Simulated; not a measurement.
Run report: CH4NS (charge −1), single-point calculation

System: CH4NS, charge −1.
Method: RKS PBE0-D4/def2-TZVPPD.

The geometry comes from this level: PBE0-D4/def2-TZVPD.

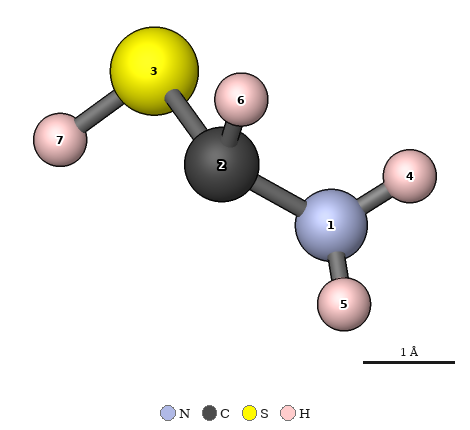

Fig. 1: The structure as given in the input (ball-and-stick view, seen at a tilt; atoms are numbered from 1 in the order of the input). Bond lengths as drawn: C–H 1.10 Å, C–N 1.46 Å, C–S 1.79 Å, H–N 1.01 to 1.02 Å and H–S 1.36 Å.

**Input file**
```yaml
crystal:
  periodic: [false, false, false]
  atoms:
    - {symbol: N, position_ang: [-0.904609, -0.046489, -0.581211]}
    - {symbol: C, position_ang: [0.379991, 0.392119, -0.037262]}
    - {symbol: S, position_ang: [1.022334, -0.762000, 1.168753]}
    - {symbol: H, position_ang: [-1.727430, 0.224919, -0.037787]}
    - {symbol: H, position_ang: [-1.028797, 0.310148, -1.518184]}
    - {symbol: H, position_ang: [0.293610, 1.327024, 0.537108]}
    - {symbol: H, position_ang: [1.964901, -1.445722, 0.468580]}
basis:
  gaussian: {orbitals: "def2-TZVPPD.json"}
total_charge: -1
hamiltonian: {xc: pbe0, dispersion: d4}
output: {orbitals: {seedname: orbitals}}
```

Launch command:
```bash
dft run in.yaml --threads 2 --pin off --events-out ev --progress --plain --max-ram 4352MiB
```

**What the program printed**
```
Functional definition: PBE0
  name "PBE0"
  cite "Adamo & Barone, J. Chem. Phys. 110, 6158 (1999) doi:10.1063/1.478522"
  cite "Perdew, Burke & Ernzerhof, Phys. Rev. Lett. 77, 3865 (1996) doi:10.1103/PhysRevLett.77.3865"
  parent pbe
  parameter a = 0.25
  parameter kappa = 0.804
  parameter beta = 0.06672455060314922
  exchange = (1 - a)*pbe_x(kappa = kappa, mu = beta*pi^2/3) + a*exact_x
  correlation = pbe_c(beta = beta)
945 factors; their error is unknown
mean field evaluation 1: about -13418.4531 eV, gradient 3.1e1 eV
mean field evaluation 2: about -13414.2128 eV, gradient 5.1e1 eV
mean field evaluation 4: about -13420.6655 eV, gradient 1.9e0 eV
mean field evaluation 8: about -13420.6729 eV, gradient 3.7e-2 eV
mean field evaluation 16: about -13420.6991 eV, gradient 7.2e-5 eV
mean field -13420.69907210 eV, -493.2015940230 hartree, gradient 7.2e-5 eV, S^2 0.000000; 0 other end points of the search recorded, 0 dependent functions left out
reference -13420.69911379 eV, -493.2015955552 hartree; 17, 17 occupied and 176, 176 virtual orbitals, 945 factors
Total energy: -13420.80682619 eV, -493.2055539130 hartree
```

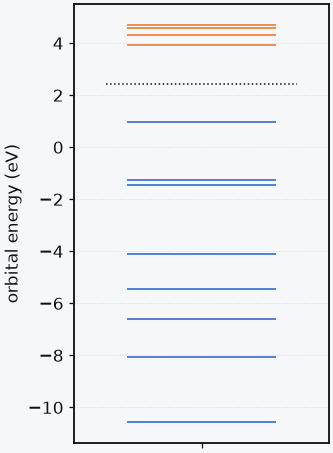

Fig. 2: Orbital energies near the frontier; the dotted line parts filled from empty levels, and levels within 0.02 eV of each other stand side by side. Highest filled 0.96 eV, lowest empty 3.92 eV, 2.96 eV apart.

**Results in brief**

| quantity | value |
| --- | --- |
| outcome | converged |
| total energy | −13420.8068 eV |
| mean-field energy | −13420.6991 eV |
| dispersion energy | −0.1077 eV |
| SCF solution under orbital rotations | stable |
| HOMO | 0.96 eV |
| LUMO | 3.92 eV |
| hardware | 2 threads of Arm Neoverse V1, 23 GiB of memory available, shared host |
| wall time | 3.2 s (CPU time 6.1 s) |
| peak memory | 0.36 GiB |

**Remarks**

The highest filled orbital lies above zero: either the extra electron isn't bound at this level, or the self-interaction error of the functional lifts the level.
